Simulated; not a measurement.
## Single-point calculation of Co

- system: Co (4 atoms in the cell)
- method: DFT PBE, scalar-relativistic, plane waves, PAW, spin-polarised

The structure derives from a Materials Project entry. It belongs to a series of runs on one base structure; here: the database's cell and atoms. Figures and captions count atoms from 1; the log counts them from 0 in places.

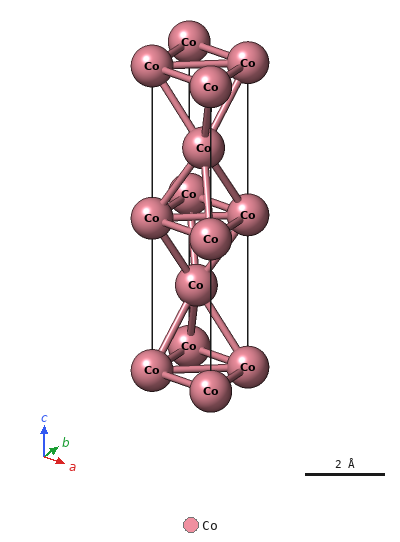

*The input geometry (ball-and-stick view of the cell of the calculation, seen slightly off an axis).*

Near neighbours in the crystal (not all of them lie inside the picture): Co has 12 Co at 2.47 Å.

### Results in brief

```json
{"quantity": "outcome", "value": "converged"}
{"quantity": "space group (tolerance 0.01 Å)", "value": "P6₃/mmc (194)"}
{"quantity": "electrons treated", "value": "68"}
{"quantity": "free energy", "value": "−20504.5851 eV"}
{"quantity": "Fermi energy", "value": "19.106 eV"}
{"quantity": "gap on the k-point mesh", "value": "none (metallic)"}
{"quantity": "net moment of the cell", "value": "6.50 μB"}
{"quantity": "integrated absolute moment", "value": "7.12 μB"}
{"quantity": "pressure", "value": "4.14 GPa"}
{"quantity": "largest force (length of the vector)", "value": "under 0.001 eV/Å"}
{"quantity": "hardware", "value": "1 thread of Arm Neoverse V2, 24 GiB of memory available, shared host"}
{"quantity": "wall time", "value": "70 s"}
{"quantity": "peak memory", "value": "0.81 GiB"}
```

### Input file
```yaml
crystal:
  lattice:
    - [2.4705617809, 0.0, 0.0]
    - [-1.2352808905, 2.1395692639, 0.0]
    - [0.0, 0.0, 8.0882338]
  atoms:
    - { symbol: Co, position: [0.0, 0.0, 0.0], spin: 1.88 }
    - { symbol: Co, position: [0.33333333, 0.66666667, 0.25], spin: 1.9 }
    - { symbol: Co, position: [0.0, 0.0, 0.5], spin: 1.88 }
    - { symbol: Co, position: [0.66666667, 0.33333333, 0.75], spin: 1.9 }
basis:
  ecutwfc: 420
kpoints:
  mp_grid: { grid: [21, 21, 6] }
hamiltonian:
  xc: pbe
scf:
  occupations: { method: gaussian, width: 0.1 }
output:
  forces: true
  stress: true
  eigenvalues: true
  populations: true
magnetization:
  spin_polarized: true
```

Command:
```bash
dft run input.yaml --threads 1 --pin off --max-ram 2560MiB --backend cpu --events-out ev --progress --plain --runs-dir out
```

### Log
```
Engine: dft, aarch64-unknown-linux-gnu
Pseudopotentials: kind: paw
Pseudopotential: Co, paw, valence charge 17, recommended cutoff 420 eV (normal), Co.paw
Functional definition: PBE
  parameter kappa = 0.804
  parameter beta = 0.06672455060314922
  exchange = pbe_x(kappa = kappa, mu = beta*pi^2/3)
  correlation = pbe_c(beta = beta)
Crystal: 4 atoms, lattice volume = 42.754 Å³
Basis set: ecut = 420 eV, 813 PW (Γ), exchange–correlation on 36×36×120 points (8 copies of the dense FFT grid, shifted against one another)
Bands: 46, of which v1, the nominal top of the filled ones, is band 34 counted from 1 (33 counted from 0)
Symmetry: 24 space group operations
Space group: P63/mmc (ITA 194), of the structure as read, at distance tolerance 3.5e-5 Å
Magnetic group: BNS 194.263 (UNI 1493), of the structure as read, at distance tolerance 3.5e-5 Å
k-points: 192 of 2646
Non-local potential: Co, projectors of the file, l = 0: 3, l = 1: 2, l = 2: 3, l = 3: 1
PAW form: soft (Blöchl's): semilocal exchange-correlation on the pseudo side does not see the compensation charge
PAW one-centre angular grid: Co, 590 points (default); XC on 64 Gauss nodes
Initial density: superposition of atomic densities (chi_scale 0.1, normalization cell)
Starting moments: Σ|m| = 7.56 μB on 4 of 4 sites
Initial wavefunctions: pseudopotential atomic-orbital guess
Functional: x = pbe(κ = 0.804, μ = 0.2195149727645171), c = pbe(β = 0.06672455060314922)
SCF iter   1: F=—  HF=-20503.311556 eV  |F-HF|=—  |Δ(HF+E_count)|=         —  Δρ=9.45e-2 (↑4.65e-2 ↓9.45e-2)  dr2=4.83e0  dr2_m=2.62e-1  M=6.917 μB ∫|m|=7.183 μB  β_m=0.30  ethr=3.10e-3  ⟨swp⟩=5.6  Hψ=57149  notcnv=0  defer=334
Mixer restart at iter 1: flushing history
preconditioner: auto → Kerker (q_TF=auto, 2.948 Å⁻¹)  [metal: Δε(μ)=0.001 eV  Ē_g=9.222 eV  σ=0.100 eV  W_gap=0.00  n_scr=12 (ndim 8)  ℏωp=34.1 eV  f_vac=0.000  D(μ)=3.10/eV (n_scr^D=38)]
spin=Collinear: Kerker preconditioning applied to the charge; magnetization (m = ρ↑ − ρ↓) channel mixes plain (no charge-response kernel on spin).
SCF iter   2: F=—  HF=-20501.826384 eV  |F-HF|=—  |Δ(HF+E_count)|=    1.49e0  Δρ=3.90e-2 (↑1.45e-2 ↓3.90e-2)  dr2=3.28e-1  dr2_m=2.41e-1  M=6.961 μB ∫|m|=7.309 μB  β_m=0.36  ethr=3.10e-3  ⟨swp⟩=2.3  Hψ=28772  notcnv=0  defer=1690
SCF iter   3: F=—  HF=-20503.045679 eV  |F-HF|=—  |Δ(HF+E_count)|=    1.22e0  Δρ=1.96e-2 (↑1.96e-2 ↓1.04e-2)  dr2=3.01e-2  dr2_m=7.23e-2  M=6.843 μB ∫|m|=7.285 μB  β_m=0.56  ethr=4.83e-4  ⟨swp⟩=2.0  Hψ=20795  notcnv=0  defer=1690
SCF iter   4: F=—  HF=-20504.240037 eV  |F-HF|=—  |Δ(HF+E_count)|=    1.19e0  Δρ=1.48e-2 (↑1.48e-2 ↓1.10e-2)  dr2=1.44e-1  dr2_m=5.24e-3  M=6.659 μB ∫|m|=7.197 μB  β_m=0.78  ethr=4.42e-5  ⟨swp⟩=2.0  Hψ=33786  notcnv=0  defer=1698
SCF iter   5: F=—  HF=-20504.566405 eV  |F-HF|=—  |Δ(HF+E_count)|=   3.26e-1  Δρ=5.15e-3 (↑5.15e-3 ↓3.57e-3)  dr2=2.15e-2  dr2_m=5.49e-4  M=6.541 μB ∫|m|=7.129 μB  β_m=0.85  ethr=4.42e-5  ⟨swp⟩=2.0  Hψ=33820  notcnv=0  defer=1698
SCF iter   6: F=—  HF=-20504.584944 eV  |F-HF|=—  |Δ(HF+E_count)|=   1.85e-2  Δρ=2.64e-3 (↑2.55e-3 ↓2.64e-3)  dr2=7.15e-3  dr2_m=8.82e-5  M=6.512 μB ∫|m|=7.116 μB  β_m=0.70  ethr=3.16e-5  ⟨swp⟩=2.0  Hψ=28105  notcnv=0  defer=1704
SCF iter   7: F=—  HF=-20504.584882 eV  |F-HF|=—  |Δ(HF+E_count)|=   6.20e-5  Δρ=4.83e-4 (↑4.83e-4 ↓4.67e-4)  dr2=1.43e-4  dr2_m=4.34e-6  M=6.500 μB ∫|m|=7.112 μB  β_m=0.76  ethr=1.05e-5  ⟨swp⟩=2.0  Hψ=25753  notcnv=0  defer=1700
SCF iter   8: F=—  HF=-20504.585126 eV  |F-HF|=—  |Δ(HF+E_count)|=   2.44e-4  Δρ=1.84e-4 (↑1.84e-4 ↓1.52e-4)  dr2=2.36e-5  dr2_m=2.06e-7  M=6.503 μB ∫|m|=7.116 μB  β_m=0.88  ethr=2.11e-7  ⟨swp⟩=2.0  Hψ=24462  notcnv=0  defer=1698
SCF iter   9: F=—  HF=-20504.585147 eV  |F-HF|=—  |Δ(HF+E_count)|=   2.10e-5  Δρ=3.84e-5 (↑3.01e-5 ↓3.84e-5)  dr2=1.26e-6  dr2_m=1.06e-7  M=6.504 μB ∫|m|=7.117 μB  β_m=0.94  ethr=3.47e-8  ⟨swp⟩=2.0  Hψ=30716  notcnv=0  defer=1698
SCF iter  10: F=—  HF=-20504.585148 eV  |F-HF|=—  |Δ(HF+E_count)|=   1.31e-6  Δρ=4.50e-5 (↑1.76e-5 ↓4.50e-5)  dr2=9.17e-7  dr2_m=1.18e-7  M=6.504 μB ∫|m|=7.117 μB  β_m=0.97  ethr=1.85e-9  ⟨swp⟩=1.1  Hψ=17742  notcnv=0  defer=1698
SCF iter  11: F=—  HF=-20504.585148 eV  |F-HF|=—  |Δ(HF+E_count)|=   4.72e-8  Δρ=3.02e-5 (↑9.09e-6 ↓3.02e-5)  dr2=5.40e-7  dr2_m=4.64e-8  M=6.504 μB ∫|m|=7.117 μB  β_m=0.98  ethr=1.35e-9  ⟨swp⟩=2.0  Hψ=22528  notcnv=0  defer=1698
SCF iter  12: F=—  HF=-20504.585148 eV  |F-HF|=—  |Δ(HF+E_count)|=   2.97e-8  Δρ=9.49e-6 (↑6.73e-6 ↓9.49e-6)  dr2=6.24e-8  dr2_m=3.51e-9  M=6.504 μB ∫|m|=7.117 μB  β_m=0.92  ethr=7.95e-10  ⟨swp⟩=2.1  Hψ=22453  notcnv=0  defer=1698
SCF iter  13: F=—  HF=-20504.585148 eV  |F-HF|=—  |Δ(HF+E_count)|=   3.14e-9  Δρ=6.92e-6 (↑2.64e-6 ↓6.92e-6)  dr2=2.05e-8  dr2_m=2.68e-9  M=6.504 μB ∫|m|=7.117 μB  β_m=0.96  ethr=9.18e-11  ⟨swp⟩=2.1  Hψ=25241  notcnv=0  defer=1698
SCF iter  14: F=-20504.585148 eV  HF=-20504.585148 eV  |F-HF|=1.84e-9  |Δ(HF+E_count)|=   2.62e-9  Δρ=1.95e-6 (↑9.27e-7 ↓1.95e-6)  dr2=2.14e-9  dr2_m=1.54e-10  M=6.504 μB ∫|m|=7.117 μB  ethr=3.01e-11  ⟨swp⟩=6.8  Hψ=70323  notcnv=0
SCF 1 converged in 14 iterations: F = -20504.585148 eV  dr2 = 2.14e-9
  greatest PAW one-centre occupation: 1.001 electrons in one spin orbital (limit 2), on the Co atom at site 0 (counted from 0), in its partial waves of l = 1
```

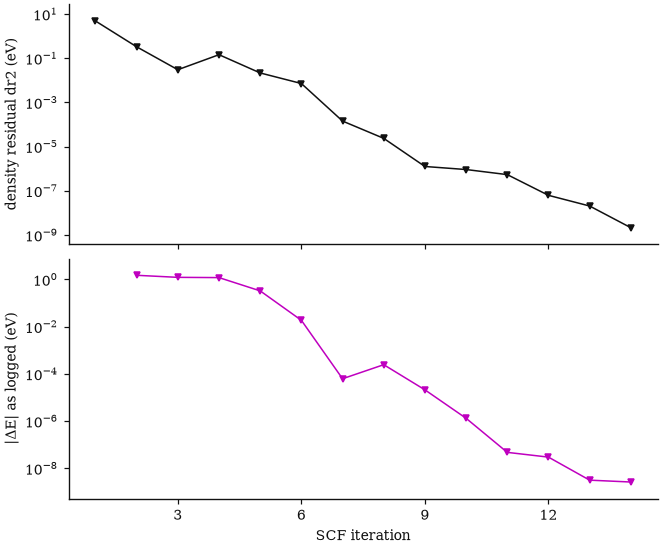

*Convergence of the self-consistent field: density residual dr2 and size of the energy change against the SCF iteration.*

The residual comes down, with one marked jump up, by a factor of about 5, at step 4.

```
SCF converged after 14 iterations
Magnetization: 6.5041 μB (37.2520 up, 30.7480 down)
Absolute magnetization: 7.1193 μB (∫|ρ↑−ρ↓|, with the PAW one-centre terms)
Spin contamination: 0.1058 ħ² per cell (⟨S²⟩ above its minimum at these occupations)
Per-site moments (μB) at R_I (Å): [(1.6865233844041045, 1.0191067346264122), (1.7063236146897476, 1.0191067346264122), (1.6865233844041059, 1.0191067346264122), (1.706323614689748, 1.0191067346264122)]
Free energy (F): -20504.585148 eV
Harris-Foulkes:  -20504.585148 eV  (|F-HF|=1.84e-9)
Internal energy: -20504.566461 eV  (E = F + TS)
E sigma→0 (E₀):  -20504.575805 eV
Entropy (-TS):   -0.018687 eV (-4.672 meV/atom)
Fermi energy:    19.106011 eV
--- Per-component energies (eV) ---
  E_band       = -954.360822
  E_kinetic    = 1816.378348
  E_local      = -11242.686724  (includes V_loc(G=0)·N_el)
  E_nonlocal   = 1816.146694
  E_hartree    = 4715.850794
  E_xc         = -636.786892
  E_vxc        = -821.789856  (∫ρ·V_xc dr)
  E_paw        = -6060.607815  (= ΣΔE_a)
  E_vpaw       = -1954.106444  (= ΣTr[D̂ρ^β])
  E_aug_tail   = 0.000336  (compensation charges beyond the density's cutoff)
  E_ewald      = -10912.861201
  E_smearing   = -0.018687  (= −TS)
  E_closure    = 0.000000  (closes the sum)
  Σ components = -20504.585148   (vs F -20504.585148, Δ=0.00e0)
--- Forces (eV/Å), atoms counted from 1 ---
  atom   1  Co     0.00000000     0.00000000     0.00000000
  atom   2  Co    -0.00000000    -0.00000000     0.00000000
  atom   3  Co     0.00000000     0.00000000     0.00000000
  atom   4  Co     0.00000000     0.00000000     0.00000000
  max |Σ_I F_I| component: 2.31e-18 eV/Å
--- Stress (GPa, compression-positive) ---
        5.095732       0.000000       0.000000
        0.000000       5.095732       0.000000
        0.000000       0.000000       2.219777
  P = ⅓ Tr σ = 4.1371 GPa (41.371 kbar)
--- Band table (eV; the first three rows and the last of 384) ---
  k-point 0 ↑: bands = ["-77.0622", "-77.0464", "-77.0093", "-76.9933", "-40.4705", "-40.3388", "-40.2582", "-40.1560", "-40.1560", "-40.1380", "-40.1380", "-40.1253", "-40.1253", "-40.1239", "-40.1072", "-40.1072", "9.9134", "12.1391", "12.1606", "13.7735", "16.0037", "16.0348", "16.2775", "16.2775", "16.3187", "16.3187", "16.3398", "16.5702", "16.5702", "16.6437", "16.6437", "17.2583", "17.2583", "17.5894", "17.5894", "17.9092", "17.9092", "18.3069", "18.3069", "18.6995", "25.2936", "33.7680", "33.7703", "40.8508", "41.4310", "42.3585"]
  k-point 1 ↑: bands = ["-77.0613", "-77.0478", "-77.0078", "-76.9941", "-40.4650", "-40.3578", "-40.2390", "-40.1552", "-40.1552", "-40.1404", "-40.1404", "-40.1296", "-40.1228", "-40.1228", "-40.1080", "-40.1080", "9.9833", "11.5412", "12.7447", "13.7571", "16.0265", "16.1386", "16.2900", "16.2900", "16.3206", "16.3320", "16.3320", "16.5493", "16.5493", "16.6205", "16.6205", "17.2854", "17.2854", "17.5665", "17.5665", "17.9452", "17.9452", "18.2852", "18.2852", "18.4179", "25.7124", "31.8221", "35.7767", "40.8917", "41.3793", "42.2791"]
  k-point 2 ↑: bands = ["-77.0590", "-77.0514", "-77.0042", "-76.9965", "-40.4489", "-40.3916", "-40.2047", "-40.1529", "-40.1529", "-40.1461", "-40.1450", "-40.1450", "-40.1182", "-40.1182", "-40.1103", "-40.1103", "10.1912", "10.9880", "13.2298", "13.6938", "16.0977", "16.2661", "16.3239", "16.3239", "16.3622", "16.3622", "16.4644", "16.5072", "16.5072", "16.5636", "16.5636", "17.3524", "17.3524", "17.5094", "17.5094", "17.7600", "18.0314", "18.0314", "18.2237", "18.2237", "26.7943", "29.9726", "37.8012", "41.0082", "41.1523", "41.6518"]
  k-point 191 ↓: bands = ["-74.9135", "-74.9135", "-74.9023", "-74.9023", "-38.3651", "-38.3651", "-38.3423", "-38.3423", "-38.3014", "-38.3014", "-38.2886", "-38.2886", "-38.1846", "-38.1846", "-38.1681", "-38.1681", "16.1608", "16.1608", "16.2579", "16.2579", "16.2655", "16.2655", "16.3550", "16.3550", "17.3650", "17.3650", "17.4559", "17.4559", "18.8066", "18.8066", "19.3575", "19.3575", "20.0701", "20.0701", "20.1730", "20.1730", "24.8018", "24.8018", "25.3373", "25.3373", "25.9638", "25.9638", "28.7743", "28.7743", "30.5524", "30.5524"]
--- Löwdin populations: 4 sites ---
  site symbol       q [e]    m [muB]
     0     Co     16.7818     1.6806
     1     Co     16.7764     1.6969
     2     Co     16.7818     1.6806
     3     Co     16.7764     1.6969
  spilling = 0.012994 (of n_electrons = 68.000000)
```

### File populations.tsv
```
# site	symbol	l	j	q_up	q_dn
# orbitals = lowdin
# n_electrons = 68.000000
# spilling = 0.012994
0	Co	0_3S	-	0.993397	0.993690
0	Co	0_4S	-	0.461770	0.494712
0	Co	1_3P	-	2.998759	2.998651
0	Co	2_3D	-	4.777251	3.063541
1	Co	0_3S	-	0.993389	0.993697
1	Co	0_4S	-	0.461189	0.495689
1	Co	1_3P	-	2.998763	2.998651
1	Co	2_3D	-	4.783302	3.051734
2	Co	0_3S	-	0.993397	0.993690
2	Co	0_4S	-	0.461770	0.494712
2	Co	1_3P	-	2.998759	2.998651
2	Co	2_3D	-	4.777251	3.063541
3	Co	0_3S	-	0.993389	0.993697
3	Co	0_4S	-	0.461189	0.495689
3	Co	1_3P	-	2.998763	2.998651
3	Co	2_3D	-	4.783302	3.051734
```

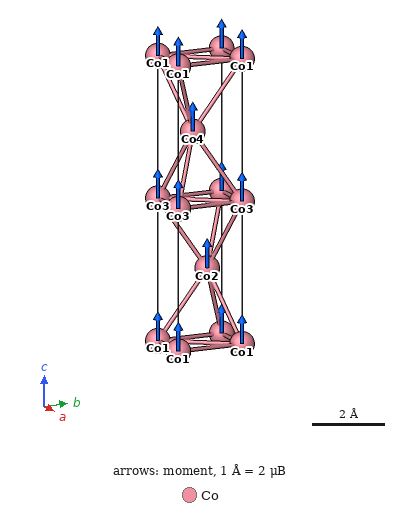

*Magnetic moments of the sites as blue arrows (ball-and-stick view of the cell of the calculation, seen slightly off an axis; atoms are numbered from 1 in the order of the input); small moments hardly show. The run is collinear, so the axis drawn is arbitrary.*

Site moments: Co2, Co4 (1.71 μB); Co1, Co3 (1.69 μB). They are counted near the atoms and needn't add up to the moment of the cell.
